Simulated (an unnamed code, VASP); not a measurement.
# TaC (Tantalcarbide) in two plane-wave programs

Wanted: the spread between two codes on one cell, functional and k mesh.

Main program and level: unnamed code; plane waves, with VASP 6.6.1 beside it; zone-centre phonons at PBEsol and zone-centre phonons at PBEsol with D3(BJ).

**1. Starting point**

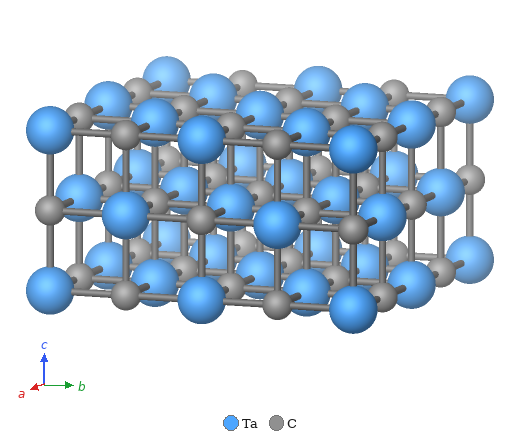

The cell as given, slightly off an axis (tantalum blue, carbon grey). 2×2×1 cells are drawn. This picture shows the conventional cell, with its axes. Some periodic images of atoms are drawn too.

**2. VASP: zone-centre phonons, PBEsol**

Second derivatives magnify differences that forces hide, and they need a tight electronic threshold.

Lines of VASP's logs that name or quote its potential files are left out.

Input file INCAR:

```
SYSTEM = TaC
PREC = Accurate
ENCUT = 520
EDIFF = 1E-08
NELM = 100
ISMEAR = 1
SIGMA = 0.15
LREAL = .FALSE.
ALGO = Normal
GGA = PS
NBANDS = 13
LASPH = .TRUE.
LORBIT = 11
LWAVE = .FALSE.
LCHARG = .FALSE.
KPAR = 8
IBRION = 8
ISIF = 2
```

Input file POSCAR:

```
TaC
1.0
    0.0000000000      2.2218427409      2.2218427409
    2.2218427409      0.0000000000      2.2218427409
    2.2218427409      2.2218427409      0.0000000000
Ta C
1 1
Direct
    0.0000000000      0.0000000000      0.0000000000
    0.5000000000      0.5000000000      0.5000000000
```

Input file KPOINTS:

```
Automatic mesh
0
Gamma
18 18 18
0 0 0
```

Potentials, in the order of the species: Ta_pv and C (PBE family, release 64).

Launch:

```
$ mpirun -np 8 vasp_std
```

Numbers of over 12 decimals in the logs are rounded to 6 here.

Log:

```text
[banner, memory and clock lines left out]
running    8 mpi-ranks, on    1 nodes
 distrk:  each k-point on    1 cores,    8 groups
 distr:  one band on    1 cores,    1 groups

 POSCAR found type information on POSCAR TaC
 POSCAR found :  2 types and       2 ions
|                                                                             |
|           W    W    AA    RRRRR   N    N  II  N    N   GGGG   !!!           |
|           W    W   A  A   R    R  NN   N  II  NN   N  G    G  !!!           |
|           W    W  A    A  R    R  N N  N  II  N N  N  G       !!!           |
|           W WW W  AAAAAA  RRRRR   N  N N  II  N  N N  G  GGG   !            |
|           WW  WW  A    A  R   R   N   NN  II  N   NN  G    G                |
|           W    W  A    A  R    R  N    N  II  N    N   GGGG   !!!           |
|                                                                             |
|     For optimal performance we recommend to set                             |
|       NCORE = 2 up to number-of-cores-per-socket                            |
|     NCORE specifies how many cores store one orbital (NPAR=cpu/NCORE).      |
|     This setting can greatly improve the performance of VASP for DFT.       |
|     The default, NCORE=1 might be grossly inefficient on modern             |
|     multi-core architectures or massively parallel machines. Do your        |
|     Unfortunately you need to use the default for GW and RPA                |
|     calculations (for HF NCORE is supported but not extensively tested      |
|     yet).                                                                   |
|                                                                             |

|                                                                             |
|               ----> ADVICE to this user running VASP <----                  |
|                                                                             |
|     You enforced a specific xc type in the INCAR file but a different       |
|     [... a line on the potential file left out ...]
|     I HOPE YOU KNOW WHAT YOU ARE DOING!                                     |
|                                                                             |

 LDA part: xc-table for (Slater+PW92), standard interpolation
 POSCAR, INCAR and KPOINTS ok, starting setup
 FFT: planning ... GRIDC
 FFT: planning ... GRID_SOFT
 FFT: planning ... GRID
 WAVECAR not read
 entering main loop
       N       E                     dE             d eps       ncg     rms          rms(c)
DAV:   2    -0.239440814037E+02   -0.10384E+03   -0.99024E+02  6188   0.298E+02
DAV:   3    -0.267533409923E+02   -0.28093E+01   -0.27849E+01  6111   0.446E+01
DAV:   4    -0.267732786641E+02   -0.19938E-01   -0.19929E-01  5696   0.400E+00
DAV:   5    -0.267734040954E+02   -0.12543E-03   -0.12543E-03  6093   0.293E-01    0.252E+01
DAV:   6    -0.235910907448E+02    0.31823E+01   -0.83565E+00  5882   0.260E+01    0.952E+00
DAV:   7    -0.235521109648E+02    0.38980E-01   -0.41258E-01  5930   0.493E+00    0.607E+00
DAV:   8    -0.235229791608E+02    0.29132E-01   -0.10294E-01  5985   0.243E+00    0.108E+00
DAV:   9    -0.235183837698E+02    0.45954E-02   -0.13047E-02  5915   0.724E-01    0.123E-01
DAV:  10    -0.235183539658E+02    0.29804E-04   -0.83751E-04  6364   0.348E-01    0.498E-02
DAV:  11    -0.235182886340E+02    0.65332E-04   -0.10484E-04  5955   0.977E-02    0.115E-02
DAV:  12    -0.235182882924E+02    0.34152E-06   -0.16038E-05  6185   0.337E-02    0.462E-03
DAV:  13    -0.235182877498E+02    0.54259E-06   -0.45745E-07  6082   0.648E-03    0.410E-03
DAV:  14    -0.235182877218E+02    0.27996E-07   -0.12944E-07  6020   0.264E-03    0.556E-04
DAV:  15    -0.235182877232E+02   -0.13088E-08   -0.43270E-09  2910   0.550E-04
   1 F= -.23518288E+02 E0= -.23517505E+02  d E =-.234668E-02
 Linear response reoptimize wavefunctions to high precision
DAV:   1    -0.235182877249E+02   -0.17519E-08   -0.11577E-09  4463   0.271E-04
DAV:   2    -0.235182877249E+02   -0.37517E-10   -0.91194E-11  2605   0.781E-05
 Linear response DOF=           2
 Linear response progress:
  Degree of freedom:   1/  2
       N       E                     dE             d eps       ncg     rms          rms(c)
RMM:   1    -0.141642244987E+00   -0.14164E+00    0.10909E+01 12898   0.265E+01
RMM:   2    -0.170705719963E+00   -0.29063E-01   -0.28209E-02 19474   0.160E+00    0.121E-01
RMM:   3    -0.169677905175E+00    0.10278E-02   -0.16906E-03 22862   0.303E-01    0.590E-02
RMM:   4    -0.168891842077E+00    0.78606E-03   -0.25957E-04 24340   0.122E-01    0.208E-02
RMM:   5    -0.168644349239E+00    0.24749E-03   -0.24113E-05 24833   0.286E-02    0.443E-03
RMM:   6    -0.168632521780E+00    0.11827E-04   -0.31515E-06 23805   0.944E-03    0.989E-04
RMM:   7    -0.168628308781E+00    0.42130E-05   -0.26207E-06 25472   0.317E-03    0.368E-04
RMM:   8    -0.168629140780E+00   -0.83200E-06   -0.10428E-06 24846   0.134E-03    0.108E-04
RMM:   9    -0.168630277836E+00   -0.11371E-05   -0.66734E-07 24452   0.609E-04    0.472E-05
RMM:  10    -0.168630676524E+00   -0.39869E-06   -0.30883E-07 24732   0.320E-04    0.237E-05
RMM:  11    -0.168630969719E+00   -0.29319E-06   -0.17805E-07 24419   0.187E-04    0.423E-06
RMM:  12    -0.168630993538E+00   -0.23820E-07   -0.89261E-08 26017   0.962E-05    0.146E-06
RMM:  13    -0.168631003264E+00   -0.97253E-08   -0.60776E-08 24915   0.538E-05    0.173E-06
 first order change of Fermi-energy   0.21807E-03
 force on displaced ion       1 direction 1 : -13.051   0.000   0.000
 Linear response progress:
  Degree of freedom:   2/  2
       N       E                     dE             d eps       ncg     rms          rms(c)
RMM:   1    -0.123904569309E+00   -0.12390E+00    0.33230E-02 27407   0.213E+00
RMM:   2    -0.119593173827E+00    0.43114E-02   -0.33748E-03 21535   0.398E-01    0.149E-01
RMM:   3    -0.119915041297E+00   -0.32187E-03   -0.81175E-04 18888   0.178E-01    0.703E-02
RMM:   4    -0.120765704000E+00   -0.85066E-03   -0.43772E-04 19974   0.125E-01    0.169E-02
RMM:   5    -0.120798177519E+00   -0.32474E-04   -0.18070E-05 22145   0.329E-02    0.317E-03
RMM:   6    -0.120808135372E+00   -0.99579E-05   -0.13774E-06 22141   0.762E-03    0.125E-03
RMM:   7    -0.120799697620E+00    0.84378E-05   -0.15713E-07 22618   0.235E-03    0.218E-04
RMM:   8    -0.120801923759E+00   -0.22261E-05   -0.42874E-08 22962   0.758E-04    0.117E-04
RMM:   9    -0.120800811171E+00    0.11126E-05    0.10981E-08 22603   0.287E-04    0.166E-05
RMM:  10    -0.120800696337E+00    0.11483E-06   -0.31453E-08 25350   0.895E-05    0.865E-06
RMM:  11    -0.120800763869E+00   -0.67532E-07   -0.11785E-08 23669   0.273E-05    0.164E-06
RMM:  12    -0.120800782510E+00   -0.18641E-07    0.27751E-09 23242   0.946E-06    0.863E-07
RMM:  13    -0.120800782464E+00    0.46001E-10   -0.10199E-09 14551   0.301E-06    0.372E-07
 first order change of Fermi-energy   0.14030E-03
 force on displaced ion       2 direction 1 : -13.050   0.000   0.000
 Linear response finished
```

From OUTCAR (step 2):

```text
ion  position               nearest neighbor table
   1  0.000  0.000  0.000-   2 2.22   2 2.22   2 2.22   2 2.22   2 2.22   2 2.22
   2  0.500  0.500  0.500-   1 2.22   1 2.22   1 2.22   1 2.22   1 2.22   1 2.22

  LATTYP: Found a face centered cubic cell.
 ALAT       =     4.4436854818

 Subroutine GETGRP returns: Found 48 space group operations
 (whereof 48 operations were pure point group operations)

The static configuration has the point symmetry O_h .

 Found    195 irreducible k-points:

   k-points           NKPTS =    195   k-points in BZ     NKDIM =    195   number of bands    NBANDS=     13

   dimension x,y,z NGX =    24 NGY =   24 NGZ =   24
   dimension x,y,z NGXF=    48 NGYF=   48 NGZF=   48

   ENCUT  =  520.0 eV  38.22 Ry    6.18 a.u.   5.84  5.84  5.84*2*pi/ulx,y,z

   NELECT =      15.0000    total number of electrons

 k-points in reciprocal lattice and weights: Automatic mesh
   0.00000000  0.00000000  0.00000000       0.000
   0.05555556  0.00000000  0.00000000       0.001
   0.11111111  0.00000000  0.00000000       0.001
   0.16666667  0.00000000  0.00000000       0.001
   0.22222222  0.00000000  0.00000000       0.001
   0.27777778  0.00000000  0.00000000       0.001
   0.33333333  0.00000000  0.00000000       0.001
   0.38888889  0.00000000  0.00000000       0.001
   0.44444444  0.00000000  0.00000000       0.001
[...]
-0.27777778  0.44444444  0.22222222       0.004
  -0.27777778  0.50000000  0.22222222       0.002

 average (electrostatic) potential at core
       1 -34.9108       2 -46.8375

  Total       -0.0008029     -0.0008029     -0.0008029     -0.0000000      0.0000000     -0.0000000
  in kB       -0.0586398     -0.0586398     -0.0586398     -0.0000000      0.0000000     -0.0000000
  external PRESSURE =      -0.0586398 kB  Pullay stress =       0.0000000 kB

  energy-cutoff  :      520.00
  volume of cell :       21.94
      direct lattice vectors                 reciprocal lattice vectors
     0.000000000  2.221842741  2.221842741    -0.225038429  0.225038429  0.225038429
     2.221842741  0.000000000  2.221842741     0.225038429 -0.225038429  0.225038429
     2.221842741  2.221842741  0.000000000     0.225038429  0.225038429 -0.225038429

 POSITION                                       TOTAL-FORCE (eV/Angst)
 -----------------------------------------------------------------------------------
      0.00000      0.00000      0.00000        -0.000000     -0.000000      0.000000
      2.22184      2.22184      2.22184         0.000000      0.000000     -0.000000
 -----------------------------------------------------------------------------------
    total drift:                                0.000000     -0.000000     -0.000000

 Eigenvectors and eigenvalues of the dynamical matrix
 ----------------------------------------------------

   1 f  =   16.827795 THz   105.732151 2PiTHz  561.314805 cm-1    69.594135 meV
             X         Y         Z           dx          dy          dz
      0.000000  0.000000  0.000000     0.000000    0.249497    0.000000
      2.221843  2.221843  2.221843     0.000000   -0.968376    0.000000

   2 f  =   16.827795 THz   105.732151 2PiTHz  561.314805 cm-1    69.594135 meV
             X         Y         Z           dx          dy          dz
      0.000000  0.000000  0.000000    -0.249497    0.000000    0.000000
      2.221843  2.221843  2.221843     0.968376    0.000000    0.000000

   3 f  =   16.827795 THz   105.732151 2PiTHz  561.314805 cm-1    69.594135 meV
             X         Y         Z           dx          dy          dz
      0.000000  0.000000  0.000000     0.000000    0.000000   -0.249497
      2.221843  2.221843  2.221843     0.000000    0.000000    0.968376

   4 f/i=    0.000078 THz     0.000490 2PiTHz    0.002603 cm-1     0.000323 meV
             X         Y         Z           dx          dy          dz
      0.000000  0.000000  0.000000     0.968376    0.000000    0.000000
      2.221843  2.221843  2.221843     0.249497    0.000000    0.000000

   5 f/i=    0.000078 THz     0.000490 2PiTHz    0.002603 cm-1     0.000323 meV
             X         Y         Z           dx          dy          dz
      0.000000  0.000000  0.000000     0.000000    0.000000    0.968376
      2.221843  2.221843  2.221843     0.000000    0.000000    0.249497

   6 f/i=    0.000078 THz     0.000490 2PiTHz    0.002603 cm-1     0.000323 meV
             X         Y         Z           dx          dy          dz
      0.000000  0.000000  0.000000     0.000000   -0.968376    0.000000
      2.221843  2.221843  2.221843     0.000000   -0.249497    0.000000

 ELASTIC MODULI CONTR FROM IONIC RELAXATION (kBar)
 Direction    XX          YY          ZZ          XY          YZ          ZX
 --------------------------------------------------------------------------------
 XX           0.0000      0.0000      0.0000      0.0000      0.0000      0.0000
 YY           0.0000      0.0000      0.0000      0.0000      0.0000      0.0000
 ZZ           0.0000      0.0000      0.0000      0.0000      0.0000      0.0000
 XY           0.0000      0.0000      0.0000      0.0000      0.0000      0.0000
 YZ           0.0000      0.0000      0.0000      0.0000      0.0000      0.0000
 ZX           0.0000      0.0000      0.0000      0.0000      0.0000      0.0000
 --------------------------------------------------------------------------------
```

**3. The unnamed code: zone-centre phonons, PBEsol**

The unnamed code runs on its default PAW (the set named soft_2) files.

The same cell, functional, mesh and smearing now go to the unnamed code, which takes its cutoff from its data sets.

Input file input.yaml:

```yaml
crystal:
  lattice:
    - [0.0, 2.2218427409, 2.2218427409]
    - [2.2218427409, 0.0, 2.2218427409]
    - [2.2218427409, 2.2218427409, 0.0]
  atoms:
    - { symbol: Ta, position: [0.0, 0.0, 0.0] }
    - { symbol: C, position: [0.5, 0.5, 0.5] }
hamiltonian:
  xc: pbesol
  pseudopotentials: { kind: paw }
kpoints:
  mp_grid: { grid: [18, 18, 18] }
scf:
  occupations: { method: methfessel_paxton, width: 0.15 }
phonons:
  method: dfpt
  qpoints: [[0, 0, 0]]
```

Launch:

```
$ dft run input.yaml --threads 4 --pin off --max-ram 9216MiB --backend cpu --events-out ev --progress --plain --runs-dir out
```

Log:

```text
Engine: dft, aarch64-unknown-linux-gnu
Pseudopotentials: kind: paw
Pseudopotential: Ta, paw, valence charge 13, recommended cutoff 420 eV (normal), Ta.paw
Pseudopotential: C, paw, valence charge 4, recommended cutoff 420 eV (normal), C.paw
Functional definition: PBEsol
  exchange = pbesol_x
  correlation = pbesol_c
Crystal: 2 atoms, lattice volume = 21.937 Å³
Basis set: ecut = 420 eV, 411 PW (Γ), exchange–correlation on 48×48×48 points (8 copies of the dense FFT grid, shifted against one another)
Bands: 13, of which v1, the nominal top of the filled ones, is band 9 counted from 1 (8 counted from 0)
Symmetry: 48 space group operations
k-points: 480 of 5832 (irreducible under 8 space group operations, time reversal used)
Non-local potential: Ta, projectors of the file, l = 0: 3, l = 1: 2, l = 2: 2, l = 3: 1
Non-local potential: C, projectors of the file, l = 0: 2, l = 1: 2, l = 2: 1
PAW form: soft (Blöchl's): semilocal exchange-correlation on the pseudo side does not see the compensation charge
PAW frozen core: Ta, regenerated for the run's functional, and the local potential with it (the file was generated under x = pbe(κ = 0.804, μ = 0.219515), c = pbe(β = 0.066725))
PAW frozen core: C, regenerated for the run's functional, and the local potential with it (the file was generated under x = pbe(κ = 0.804, μ = 0.219515), c = pbe(β = 0.066725))
PAW one-centre angular grid: Ta, 590 points (default); XC on 64 Gauss nodes
PAW one-centre angular grid: C, 110 points (default); XC on 64 Gauss nodes
Initial density: superposition of atomic densities (neutral atoms: chi_scale 0, normalization atom), corrected by the library's trained network
Initial wavefunctions: pseudopotential atomic-orbital guess
Functional: x = pbesol(κ = 0.804, μ = 0.123457), c = pbesol(β = 0.046)
SCF iter   1: F=—  HF=-10054.544771 eV  |F-HF|=—  |Δ(HF+E_count)|=         —  Δρ=8.90e-3  dr2=2.08e-2  ethr=1.77e-3  ⟨swp⟩=5.2  Hψ=73492  notcnv=0  defer=282
automatic band count: the SCF goes on with 17 bands, as 13 were too few: they end inside the smearing window of the response
preconditioner: auto → none  [metal: Δε(μ)=0.007 eV  Ē_g=14.701 eV  σ=0.150 eV  W_gap=0.04  n_scr=8 (ndim 8)  ℏωp=23.8 eV  f_vac=0.000  D(μ)=1.12/eV (n_scr^D=14)  sad-step TF]
SCF iter   2: F=—  HF=-10054.542171 eV  |F-HF|=—  |Δ(HF+E_count)|=   2.60e-3  S|Δr|=    0.00e0  Δρ=6.23e-3  dr2=1.07e-2  ethr=1.22e-4  ⟨swp⟩=1.0  Hψ=12000  notcnv=0  defer=281
SCF iter   3: F=—  HF=-10054.539680 eV  |F-HF|=—  |Δ(HF+E_count)|=   2.49e-3  S|Δr|=    0.00e0  Δρ=7.56e-4  dr2=8.80e-5  ethr=6.30e-5  ⟨swp⟩=1.8  Hψ=7760  notcnv=0  defer=281
SCF iter   4: F=—  HF=-10054.539632 eV  |F-HF|=—  |Δ(HF+E_count)|=   4.83e-5  S|Δr|=    0.00e0  Δρ=1.25e-4  dr2=2.80e-6  ethr=5.18e-7  ⟨swp⟩=2.1  Hψ=8664  notcnv=0  defer=281
SCF iter   5: F=—  HF=-10054.539632 eV  |F-HF|=—  |Δ(HF+E_count)|=   3.61e-7  S|Δr|=    0.00e0  Δρ=2.28e-5  dr2=1.18e-7  ethr=1.65e-8  ⟨swp⟩=2.3  Hψ=9221  notcnv=0  defer=281
SCF iter   6: F=—  HF=-10054.539632 eV  |F-HF|=—  |Δ(HF+E_count)|=   3.16e-7  S|Δr|=    0.00e0  Δρ=2.64e-6  dr2=7.53e-10  ethr=6.97e-10  ⟨swp⟩=1.9  Hψ=8225  notcnv=0  defer=281
SCF iter   7: F=-10054.539632 eV  HF=-10054.539632 eV  |F-HF|=3.64e-12  |Δ(HF+E_count)|=  1.06e-10  S|Δr|=    0.00e0  Δρ=1.05e-7  dr2=1.26e-12  ethr=1.00e-12  ⟨swp⟩=8.3  Hψ=42297  notcnv=0
SCF 1 converged in 7 iterations: F = -10054.539632 eV  dr2 = 1.26e-12
  greatest PAW one-centre occupation: 1.000 electrons in one spin orbital (limit 2), on the Ta atom at site 0 (counted from 0), in its partial waves of l = 0
DFPT response loops at Γ: preconditioner auto → Kerker (q_TF=auto, 2.615 Å⁻¹) (partly filled bands, converged f_vac=0.000); β = 1.00, the filter's whole step (`scf.mixing.beta` (0.50) is not read by the response loops under this deck's `scf.mixing.preconditioner`; to damp them name `kerker` or `kerker_dos`, under which they read `scf.mixing.beta`, and type it under 1.00, their step now; both keys bind the ground state too); Broyden in place of MSR1
SCF converged after 7 iterations
Stability not checked: this state was not tested for a lower state beside it, because cold or Methfessel-Paxton smearing, or corrected tetrahedra, fill the levels in a way that the test cannot read (fill_not_monotonic; see scf.lower_state_search)
Free energy (F): -10054.539632 eV
Harris-Foulkes:  -10054.539632 eV  (|F-HF|=3.64e-12)
Internal energy: -10054.537302 eV  (E = F + TS)
E sigma→0 (E₀):  -10054.539049 eV
Entropy (-TS):   -0.002330 eV (-1.165 meV/atom)
Fermi energy:    20.008294 eV
--- Per-component energies (eV) ---
  E_band       = -63.566671
  E_kinetic    = 457.217701
  E_local      = -550.079921  (includes V_loc(G=0)·N_el)
  E_nonlocal   = 43.814682
  E_hartree    = 186.636695
  E_xc         = -266.443636
  E_vxc        = -265.432655  (∫ρ·V_xc dr)
  E_paw        = -8368.008654  (= ΣΔE_a)
  E_vpaw       = -122.360026  (= ΣTr[D̂ρ^β])
  E_aug_tail   = 0.000134  (compensation charges beyond the density's cutoff)
  E_ewald      = -1557.909049
  E_core_change = 0.234747  (= ΣΔE_core)
  E_smearing   = -0.002330  (= −TS)
  E_closure    = 0.000000  (closes the sum)
  Σ components = -10054.539632   (vs F -10054.539632, Δ=0.00e0)
--- Band table (eV; the first three rows and the last of 480) ---
  k-point 0: bands = [... 5 lower, 18.6611, 18.6611, 18.6611, 19.5756, 19.5756, 19.5756, 20.6864, 20.6864, ... 4 higher]
  k-point 1: bands = [... 5 lower, 18.1712, 18.4879, 18.4879, 19.2063, 19.2063, 19.8764, 21.4036, 21.4036, ... 4 higher]
  k-point 2: bands = [... 5 lower, 17.2841, 17.7632, 17.7632, 19.2682, 19.2682, 20.2597, 22.5847, 22.5847, ... 4 higher]
  k-point 479: bands = [... 5 lower, 14.7979, 14.9995, 15.0431, 21.1366, 22.1731, 24.1986, 25.0024, 26.5670, ... 4 higher]
--- Phonons (Γ-DFPT): 2 representative perturbations + reference, on 480 of 5832 k-points (Σ response iterations 6) ---
  k mesh reduced under 8 symmetry operations, with k and −k counted as one. Each operation leaves every solved perturbation unchanged. A smaller set is not used because it would not reduce the number of displacements times k-points to solve
  ASR residual: 6.432e-5 → 0.000e0 eV/Å²; symmetrization residual: 1.210e-7 eV/Å²
  ASR residual per site (eV/Å²): 6.43e-5 2.82e-5
  Γ frequencies (cm⁻¹): 0.00 0.00 0.00 560.32 560.32 560.32
  non-analytic LO–TO correction: not included (Born effective charges unavailable; polar crystals: no LO–TO splitting at Γ)
--- Phonons (arbitrary-q DFPT): 1 explicit q-point ---
  q = [0, 0, 0] (of the zone-centre solve; hermiticity 1.86e-8, symmetrization 1.11e-14): -0.00 0.00 0.00 560.32 560.32 560.32
  sum rule: each row above includes the acoustic sum rule's correction from the zone centre's row sums; it moved no ω² by more than (0.80 cm⁻¹)²
```

It took 20 s on 4 threads of Arm Neoverse N1, shared host; peak memory 0.67 GiB; 73 s of CPU time.

Reading the cycles: dr2 is the Hartree energy of the density residual (eV), the measure of convergence; HF is the Harris–Foulkes estimate of the energy, which meets the free energy F at convergence.

(Part 1 of 2 ends here.)

[Lines on the potential files, build, host, timing and source positions are cut from VASP's logs without a mark.]

[Logs are printed without paths, hosts, clocks, repeated set-up lines and the standing remarks that a program may print on its own settings, such as how far it seeks lower states.]

[Hosts, paths, dates, database ids (printed as entryN), source tags and the programs' standing remarks are cut or masked in the printed files.]
